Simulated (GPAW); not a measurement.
# Cost against accuracy in the optics of TePb

Settings are changed, step by step, from a base run on TePb.

Method: DFT, PBE, plane-wave PAW (GPAW data sets), scalar-relativistic, RPA, optical limit, in GPAW 26.7.0.

### Step 1. Set-up

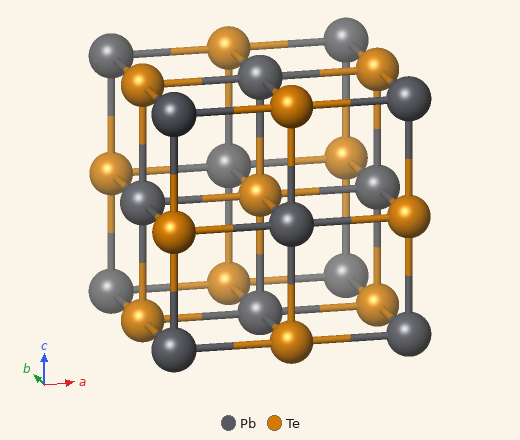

Start, viewed slightly off an axis; lead dark grey, tellurium orange. This picture shows the conventional cell, with its axes. Some periodic images of atoms are drawn too.

Structure file:

```cif
data_structure
_symmetry_space_group_name_H-M 'P 1'
_symmetry_Int_Tables_number 1
_cell_length_a 4.5693
_cell_length_b 4.5693
_cell_length_c 4.5693
_cell_angle_alpha 60.000
_cell_angle_beta 60.000
_cell_angle_gamma 60.000
_cell_volume 67.46
loop_
_atom_site_label
_atom_site_type_symbol
_atom_site_fract_x
_atom_site_fract_y
_atom_site_fract_z
_atom_site_occupancy
Pb1 Pb 0.00000 0.00000 0.00000 1
Te2 Te 0.50000 0.50000 0.50000 1
```

### Step 2. Ground state

The self-consistent density comes first; it also tells whether there is a gap, which decides the occupations and the need for a Drude term.

This step: DFT, PBE, plane-wave PAW (GPAW data sets), scalar-relativistic, ground state (GPAW 26.7.0).

gs.py reads:

```python
from ase import Atoms
from ase.dft.bandgap import bandgap
from gpaw import GPAW, PW, FermiDirac

atoms = Atoms(['Pb', 'Te'],
              cell=[[0.000000000000, 3.231000000000, 3.231000000000],
                    [3.231000000000, 0.000000000000, 3.231000000000],
                    [3.231000000000, 3.231000000000, 0.000000000000]],
              scaled_positions=[[0.000000000000, 0.000000000000, 0.000000000000],
                                [0.500000000000, 0.500000000000, 0.500000000000]],
              pbc=[True, True, True])
atoms.calc = GPAW(mode=PW(500), xc='PBE', kpts={'size': (6, 6, 6), 'gamma': True},
                  occupations=FermiDirac(0.05), maxiter=150, txt='gs.txt')
print('energy (eV)', atoms.get_potential_energy())
print('Fermi level (eV)', atoms.calc.get_fermi_level())
print('valence electrons', atoms.calc.get_number_of_electrons())
print('gap (eV)', bandgap(atoms.calc, output=None)[0])
print('direct gap (eV)', bandgap(atoms.calc, direct=True, output=None)[0])
atoms.calc.write('gs.gpw')
```

The run is started by

```console
$ OMP_NUM_THREADS=1 python gs.py
```

Numbers of over 12 decimals in the logs are rounded to 6 here.

The log of the run:

```text
__  _  _
 | _ |_)|_||  |
 |__||  | ||/\| - 26.7.0

Versions:
  Python: 3.12.14
  ASE:    3.29.0
  Numpy:  2.5.5
  Scipy:  1.18.1
  Libxc:  7.0.0

Input parameters:
  mode=PW(ecut=500.0),
  kpts=MonkhorstPack(size=(6, 6, 6), gamma=True),
  maxiter=150,
  occupations=Occupations(name='fermi-dirac', width=0.05, fixmagmom=False),
  xc=XC(name='PBE')

Diagonalizing LCAO Hamiltonian
Converting LCAO to pw mode

[...]
|          2 |       -11.037 |     2.000 |
|          3 |       -11.037 |     2.000 |
[...]
|         11 |         9.720 |     0.000 |
|         12 |         9.720 |     0.000 |

Gap: 0.692 eV
Transition (v -> c):
  (s=0, k=15, n=9, [0.50, 0.50, 0.50]) -> (s=0, k=15, n=10, [0.50, 0.50, 0.50])
No difference between direct/indirect transitions

--- standard output ---
energy (eV) -7.794937
Fermi level (eV) 6.043580
valence electrons 20.0
gap (eV) 0.692173
direct gap (eV) 0.692173
[key lines of the parts left out:]
Converged in 8 steps
Free energy:      -7.794952
dipole moment: (-27.310990, -27.310990, -27.310990)  # |e|*Ang
```

The job ended after 6 s (1 thread of Arm Neoverse V2, shared host; peak memory 0.15 GiB).

Numbers from this step:

- energy: -7.795 eV
- Fermi energy: 6.044 eV
- gap on the k-mesh: 0.6922 eV
- direct gap on the mesh: 0.6922 eV
- electrons: 20

There is a gap, 0.69 eV on this mesh (points off the mesh can give less), so no carriers' term is needed.

### Step 3. Bands for the response

At the fixed density, many empty bands are solved on the mesh of the response, since the spectrum sums over them.

This step: DFT, PBE, plane-wave PAW (GPAW data sets), scalar-relativistic, bands at fixed density (GPAW 26.7.0).

nscf.py reads:

```python
from ase.dft.bandgap import bandgap
from gpaw import GPAW, FermiDirac

calc = GPAW('gs.gpw').fixed_density(kpts={'size': (9, 9, 9), 'gamma': True}, nbands=48, convergence={'bands': 42},
                                    occupations=FermiDirac(0.001), txt='nscf.txt')
print('gap (eV)', bandgap(calc, output=None)[0])
print('direct gap (eV)', bandgap(calc, direct=True, output=None)[0])
print('top band over the Fermi level (eV)', min(calc.get_eigenvalues(kpt=k)[41] for k in range(len(calc.get_ibz_k_points()))) - calc.get_fermi_level())
calc.write('full.gpw', mode='all')
```

The run is started by

```console
$ OMP_NUM_THREADS=1 python nscf.py
```

The log of the run:

```text
Diagonalizing LCAO Hamiltonian
Converting LCAO to pw mode
convergence criteria:
- Maximum integral of absolute [eigenst]ate change: 4e-08 eV^2 / valence electron
maximum number of iterations: 150

SCF iterations
|iter     |      energy | eigst |  dens |
|iter:   1||             | +3.73 |       |
|iter:   2||             | +2.37 |       |
|iter:   3||             | +1.50 |       |
[...]
|iter:  14||             | -6.59 |       |
|iter:  15||             | -7.07 |       |
|iter:  16||             | -7.51c|       |
SCF steps: 16
  __  _  _
 | _ |_)|_||  |
 |__||  | ||/\| - 26.7.0

Versions:
  Python: 3.12.14
  ASE:    3.29.0
  Numpy:  2.5.5
  Scipy:  1.18.1
  Libxc:  7.0.0

Input parameters:
  mode=PW(ecut=500.0),
  convergence={'bands': 42},
  gpts=array([24, 24, 24]),
  kpts=MonkhorstPack(size=(9, 9, 9), gamma=True),
  maxiter=150,
  nbands=48,
  occupations=Occupations(name='fermi-dirac', width=0.001, fixmagmom=False),
  parallel={},
  xc=XC(name='PBE')

--- standard output ---
gap (eV) 0.875650
direct gap (eV) 0.875650
top band over the Fermi level (eV) 27.703597
```

Wall time 64 s (1 thread); peak memory 0.21 GiB.

This step gave:

```
gap on the k-mesh      : 0.8757 eV
direct gap on the mesh : 0.8757 eV
```

### Step 4. Dielectric function, RPA

Transitions between filled and empty bands, summed over the zone, give the optical response, so mesh, band count and broadening shape it.

The induced potential is part of this response.

This step: DFT, PBE, plane-wave PAW (GPAW data sets), scalar-relativistic, RPA, optical limit (GPAW 26.7.0).

df.py reads:

```python
from gpaw.response.df import DielectricFunction

df = DielectricFunction('full.gpw', frequencies={'type': 'nonlinear', 'domega0': 0.03, 'omega2': 8},
                        ecut=50,
                        eta=0.15,
                        nbands=42,
                        txt='df.txt')
for direction in ['x']:
    df.get_dielectric_function(xc='RPA', direction=direction, filename=f'df_{direction}.csv')
```

The run is started by

```console
$ OMP_NUM_THREADS=1 python df.py
```

The log of the run:

```text
Using integrator: PointIntegrator
NonLinearFrequencyDescriptor(from 0.000 to 47.973 eV, 460 points)
Nonperiodic BCs:  [False False False]
Using integrator: PointIntegrator
NonLinearFrequencyDescriptor(from 0.000 to 47.973 eV, 460 points)
Nonperiodic BCs:  [False False False]

Calculating chi0 body with:
    Ground state adapter containing:
    Number of spins: 1
    Number of kpoints: 729
    Number of irreducible kpoints: 35
    Number of completely occupied states: 10
    Number of partially occupied states: 10

    Linear response parametrization:
    q_c: [0.0, 0.0, 0.0]
[...]
Calculating chi0 optical extensions with:
    Ground state adapter containing:
    Number of spins: 1
    Number of kpoints: 729
    Number of irreducible kpoints: 35
    Number of completely occupied states: 10
    Number of partially occupied states: 10

    Linear response parametrization:
    Number of frequency points: 460
    Planewave cutoff: 50.0
    Number of bands: 42
    Number of planewaves: 59
    Broadening (eta): 0.15
Integrating chi0 head and wings.

Symmetries of q_c:
    Direct symmetries (Uq -> q): 48
    Indirect symmetries (TUq -> q): 0
In total 48 allowed symmetries.

35 groups of equivalent kpoints. 95.198903% reduction.

Integral kind: spectral function wings
```

Elapsed: 8.8 s, on 1 thread; peak memory 0.3 GiB.

Read-outs, printed or worked out from the files:

| Property | Result |
| --- | --- |
| electronic dielectric constant ε∞, mean over x, y and z (by symmetry where fewer were run) | 26.96 |

The Im ε, E ∥ x has structure finer than the step of the table below, so its rows give means over 1 eV, whole bins alone (the curve runs from 0 to 14.0 eV). Peaks (eV: height): 1.9: 64.2.

Sum at mesh points, not converged in k; values under the direct gap are tails of Lorentzian lines. The Im ε, E ∥ x by photon energy; means over each step:

| photon energy (eV) | Im ε, E ∥ x |
| --- | --- |
| 1 | 8.84 |
| 2 | 46.1 |
| 3 | 14.4 |
| 4 | 4.70 |
| 5 | 2.26 |
| 6 | 2.95 |
| 7 | 3.47 |
| 8 | 2.09 |
| 9 | 1.49 |
| 10 | 1.24 |
| 11 | 0.970 |
| 12 | 0.722 |
| 13 | 0.552 |

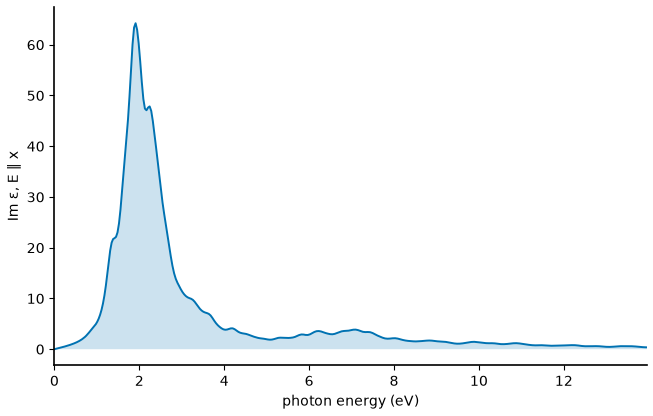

Im ε, E ∥ x against photon energy.

### Step 5. Scissors of 0.4 eV

The gap is opened by hand; the transitions move up and the static response falls.

Changes to df.py since step 4:

```diff
@@ -6,2 +6,3 @@
                         nbands=42,
+                        eshift=0.4,
                         txt='df.txt')
```

The run is started by

```console
$ OMP_NUM_THREADS=1 python df.py
```

The log of the run:

```text
Using integrator: PointIntegrator
NonLinearFrequencyDescriptor(from 0.000 to 47.973 eV, 460 points)
Nonperiodic BCs:  [False False False]
Using integrator: PointIntegrator
NonLinearFrequencyDescriptor(from 0.000 to 47.973 eV, 460 points)
Nonperiodic BCs:  [False False False]

Calculating chi0 body with:
    Ground state adapter containing:
    Number of spins: 1
    Number of kpoints: 729
    Number of irreducible kpoints: 35
    Number of completely occupied states: 10
    Number of partially occupied states: 10

    Linear response parametrization:
    q_c: [0.0, 0.0, 0.0]
[...]
Calculating chi0 optical extensions with:
    Ground state adapter containing:
    Number of spins: 1
    Number of kpoints: 729
    Number of irreducible kpoints: 35
    Number of completely occupied states: 10
    Number of partially occupied states: 10

    Linear response parametrization:
    Number of frequency points: 460
    Planewave cutoff: 50.0
    Number of bands: 42
    Number of planewaves: 59
    Broadening (eta): 0.15
Integrating chi0 head and wings.

Symmetries of q_c:
    Direct symmetries (Uq -> q): 48
    Indirect symmetries (TUq -> q): 0
In total 48 allowed symmetries.

35 groups of equivalent kpoints. 95.198903% reduction.

Integral kind: spectral function wings
```

Wall time 8.8 s (1 thread); peak memory 0.3 GiB.

This step gave:

| Item | Value |
| --- | --- |
| electronic dielectric constant ε∞, mean over x, y and z (by symmetry where fewer were run) | 22.84 |

The Im ε has structure finer than the step of the table below, so its rows give means over 1 eV, whole bins alone (the curve runs from 0 to 14.0 eV). Peaks (eV: height): base run 1.9: 64.2; scissors of 0.4 eV 2.3: 64.3.

The runs together. Im ε against photon energy; means over each step:

| photon energy (eV) | base run | scissors of 0.4 eV |
| --- | --- | --- |
| 1 | 8.84 | 2.61 |
| 2 | 46.1 | 35.8 |
| 3 | 14.4 | 28.3 |
| 4 | 4.70 | 6.99 |
| 5 | 2.26 | 2.88 |
| 6 | 2.95 | 2.50 |
| 7 | 3.47 | 3.43 |
| 8 | 2.09 | 2.82 |
| 9 | 1.49 | 1.67 |
| 10 | 1.24 | 1.31 |
| 11 | 0.970 | 1.12 |
| 12 | 0.722 | 0.764 |
| 13 | 0.552 | 0.629 |

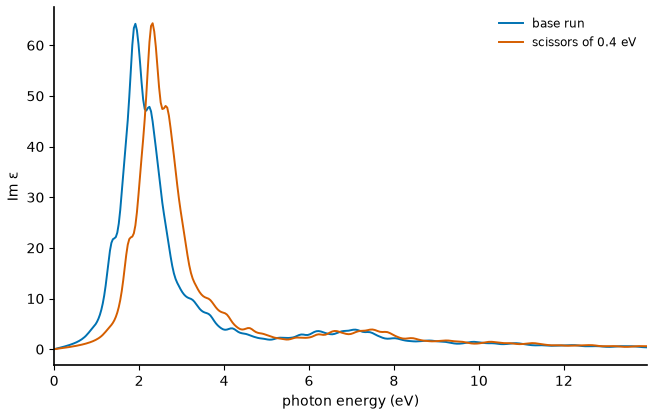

Im ε, plotted against photon energy.

ε∞ goes from 27.0 to 22.8, at about the same cost with the bands' step included (this step alone took 8.8 s, against 8.8 s).

### Step 6. Scissors of 0.8 eV

A scissors shift moves all empty bands up rigidly, as a cheap stand-in for the quasiparticle correction.

Changes to df.py since step 5:

```diff
@@ -6,3 +6,3 @@
                         nbands=42,
-                        eshift=0.4,
+                        eshift=0.8,
                         txt='df.txt')
```

The run is started by

```console
$ OMP_NUM_THREADS=1 python df.py
```

The log of the run:

```text
Using integrator: PointIntegrator
NonLinearFrequencyDescriptor(from 0.000 to 47.973 eV, 460 points)
Nonperiodic BCs:  [False False False]
Using integrator: PointIntegrator
NonLinearFrequencyDescriptor(from 0.000 to 47.973 eV, 460 points)
Nonperiodic BCs:  [False False False]

Calculating chi0 body with:
    Ground state adapter containing:
    Number of spins: 1
    Number of kpoints: 729
    Number of irreducible kpoints: 35
    Number of completely occupied states: 10
    Number of partially occupied states: 10

    Linear response parametrization:
    q_c: [0.0, 0.0, 0.0]
[...]
Calculating chi0 optical extensions with:
    Ground state adapter containing:
    Number of spins: 1
    Number of kpoints: 729
    Number of irreducible kpoints: 35
    Number of completely occupied states: 10
    Number of partially occupied states: 10

    Linear response parametrization:
    Number of frequency points: 460
    Planewave cutoff: 50.0
    Number of bands: 42
    Number of planewaves: 59
    Broadening (eta): 0.15
Integrating chi0 head and wings.

Symmetries of q_c:
    Direct symmetries (Uq -> q): 48
    Indirect symmetries (TUq -> q): 0
In total 48 allowed symmetries.

35 groups of equivalent kpoints. 95.198903% reduction.

Integral kind: spectral function wings
```

Wall time 8.8 s (1 thread); peak memory 0.3 GiB.

Numbers from this step:

| Item | Value |
| --- | --- |
| electronic dielectric constant ε∞, mean over x, y and z (by symmetry where fewer were run) | 19.91 |
| main peak of Im epsilon, first axis | 2.707 eV |

The Im ε has structure finer than the step of the table below, so its rows give means over 1 eV, whole bins alone (the curve runs from 0 to 14.0 eV). Peaks (eV: height): base run 1.9: 64.2; scissors of 0.8 eV 2.7: 64.8.

The runs together. The Im ε by photon energy; means over each step:

| photon energy (eV) | base run | scissors of 0.8 eV |
| --- | --- | --- |
| 1 | 8.84 | 1.12 |
| 2 | 46.1 | 15.2 |
| 3 | 14.4 | 45.3 |
| 4 | 4.70 | 10.8 |
| 5 | 2.26 | 3.94 |
| 6 | 2.95 | 2.22 |
| 7 | 3.47 | 3.14 |
| 8 | 2.09 | 3.45 |
| 9 | 1.49 | 1.89 |
| 10 | 1.24 | 1.43 |
| 11 | 0.970 | 1.24 |
| 12 | 0.722 | 0.931 |
| 13 | 0.552 | 0.711 |

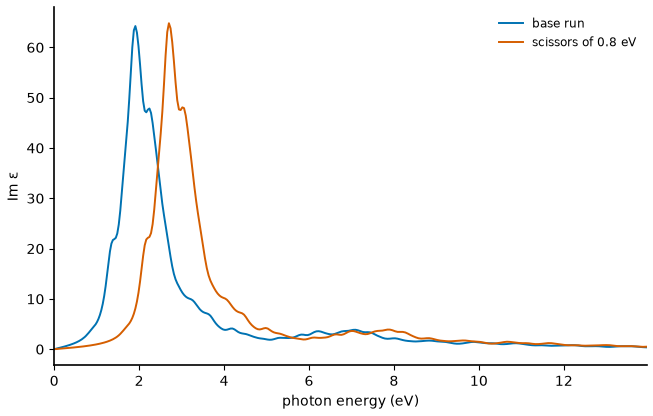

Im ε, plotted against photon energy.

ε∞ goes from 27.0 to 19.9, at about the same cost with the bands' step included (this step alone took 8.8 s, against 8.8 s).

### Step 7. Scissors of 1.2 eV

Changes to df.py since step 6:

```diff
@@ -6,3 +6,3 @@
                         nbands=42,
-                        eshift=0.8,
+                        eshift=1.2,
                         txt='df.txt')
```

The run is started by

```console
$ OMP_NUM_THREADS=1 python df.py
```

The log of the run:

```text
Using integrator: PointIntegrator
NonLinearFrequencyDescriptor(from 0.000 to 47.973 eV, 460 points)
Nonperiodic BCs:  [False False False]
Using integrator: PointIntegrator
NonLinearFrequencyDescriptor(from 0.000 to 47.973 eV, 460 points)
Nonperiodic BCs:  [False False False]

Calculating chi0 body with:
    Ground state adapter containing:
    Number of spins: 1
    Number of kpoints: 729
    Number of irreducible kpoints: 35
    Number of completely occupied states: 10
    Number of partially occupied states: 10

    Linear response parametrization:
    q_c: [0.0, 0.0, 0.0]
[...]
Calculating chi0 optical extensions with:
    Ground state adapter containing:
    Number of spins: 1
    Number of kpoints: 729
    Number of irreducible kpoints: 35
    Number of completely occupied states: 10
    Number of partially occupied states: 10

    Linear response parametrization:
    Number of frequency points: 460
    Planewave cutoff: 50.0
    Number of bands: 42
    Number of planewaves: 59
    Broadening (eta): 0.15
Integrating chi0 head and wings.

Symmetries of q_c:
    Direct symmetries (Uq -> q): 48
    Indirect symmetries (TUq -> q): 0
In total 48 allowed symmetries.

35 groups of equivalent kpoints. 95.198903% reduction.

Integral kind: spectral function wings
```

The job ended after 8.7 s (1 thread; peak memory 0.3 GiB).

Read-outs, printed or worked out from the files:

| Item | Value |
| --- | --- |
| electronic dielectric constant ε∞, mean over x, y and z (by symmetry where fewer were run) | 17.71 |
| main peak of Im epsilon, first axis | 3.108 eV |

The Im ε has structure finer than the step of the table below, so its rows give means over 1 eV, whole bins alone (the curve runs from 0 to 14.0 eV). Peaks (eV: height): base run 1.9: 64.2; scissors of 1.2 eV 3.1: 64.7.

The runs together. The Im ε by photon energy; means over each step:

| photon energy (eV) | base run | scissors of 1.2 eV |
| --- | --- | --- |
| 1 | 8.84 | 0.628 |
| 2 | 46.1 | 5.11 |
| 3 | 14.4 | 43.0 |
| 4 | 4.70 | 20.9 |
| 5 | 2.26 | 5.87 |
| 6 | 2.95 | 2.54 |
| 7 | 3.47 | 2.82 |
| 8 | 2.09 | 3.50 |
| 9 | 1.49 | 2.50 |
| 10 | 1.24 | 1.61 |
| 11 | 0.970 | 1.29 |
| 12 | 0.722 | 1.07 |
| 13 | 0.552 | 0.768 |

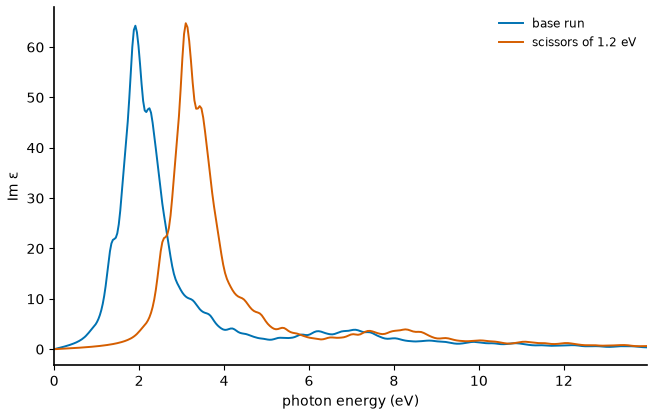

Im ε against photon energy.

ε∞ goes from 27.0 to 17.7, at about the same cost with the bands' step included (this step alone took 8.7 s, against 8.8 s).

### Step 8. Scissors of 1.6 eV

Changes to df.py since step 7:

```diff
@@ -6,3 +6,3 @@
                         nbands=42,
-                        eshift=1.2,
+                        eshift=1.6,
                         txt='df.txt')
```

The run is started by

```console
$ OMP_NUM_THREADS=1 python df.py
```

The log of the run:

```text
Using integrator: PointIntegrator
NonLinearFrequencyDescriptor(from 0.000 to 47.973 eV, 460 points)
Nonperiodic BCs:  [False False False]
Using integrator: PointIntegrator
NonLinearFrequencyDescriptor(from 0.000 to 47.973 eV, 460 points)
Nonperiodic BCs:  [False False False]

Calculating chi0 body with:
    Ground state adapter containing:
    Number of spins: 1
    Number of kpoints: 729
    Number of irreducible kpoints: 35
    Number of completely occupied states: 10
    Number of partially occupied states: 10

    Linear response parametrization:
    q_c: [0.0, 0.0, 0.0]
[...]
Calculating chi0 optical extensions with:
    Ground state adapter containing:
    Number of spins: 1
    Number of kpoints: 729
    Number of irreducible kpoints: 35
    Number of completely occupied states: 10
    Number of partially occupied states: 10

    Linear response parametrization:
    Number of frequency points: 460
    Planewave cutoff: 50.0
    Number of bands: 42
    Number of planewaves: 59
    Broadening (eta): 0.15
Integrating chi0 head and wings.

Symmetries of q_c:
    Direct symmetries (Uq -> q): 48
    Indirect symmetries (TUq -> q): 0
In total 48 allowed symmetries.

35 groups of equivalent kpoints. 95.198903% reduction.

Integral kind: spectral function wings
```

Wall time 8.6 s (1 thread); peak memory 0.3 GiB.

Numbers from this step:

| Item | Value |
| --- | --- |
| electronic dielectric constant ε∞, mean over x, y and z (by symmetry where fewer were run) | 16.00 |
| main peak of Im epsilon, first axis | 3.508 eV |

(Part 1 of 2 ends here.)

[Machine, clock and banner lines and Python warnings are left out of the logs.]

[Logs are printed without paths, hosts, clocks, repeated set-up lines and the standing remarks that a program may print on its own settings, such as how far it seeks lower states.]

[Hosts, paths, dates, database ids (printed as entryN), source tags and the programs' standing remarks are cut or masked in the printed files.]
